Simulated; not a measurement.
# How the lattice of Na takes up heat

Na (space group Fm3̄m, No. 225), a = 5.109 Å. The phonons behind the curve were computed with LDA by density-functional perturbation theory on 4 × 4 × 4 wavevectors, at the computed lattice constants.

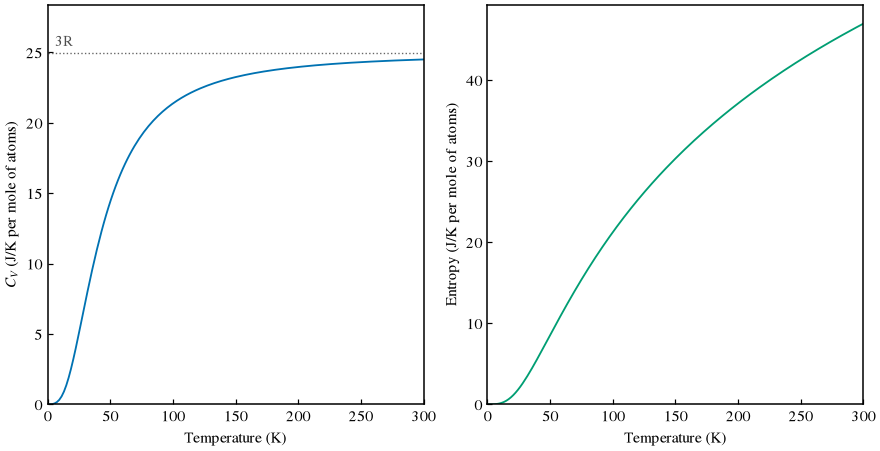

At 300 K the heat capacity is 24.5 J/K per mole of atoms, 98 % of the classical 3R = 24.9. Half of 3R is reached at 44 K and 90 % at 122 K. The highest phonon frequency is 142 cm⁻¹, which corresponds to 204 K: far below that temperature the stiffest modes are hardly excited. The vibrational entropy at 300 K is 47.0 J/K per mole of atoms. All of this is harmonic, at constant volume.

Na normally takes another structure (Im3̄m).

The underlying crystal structure is not the ambient form of Na, or its cell was measured under non-ambient conditions.

Run time: 5.4 min on 2 threads of Intel Xeon Platinum 8488C (Sapphire Rapids), shared host (DFPT phonons, LDA, Na, 1 atom, k-mesh 16×16×16, cutoff 420 eV, q-mesh 4×4×4).
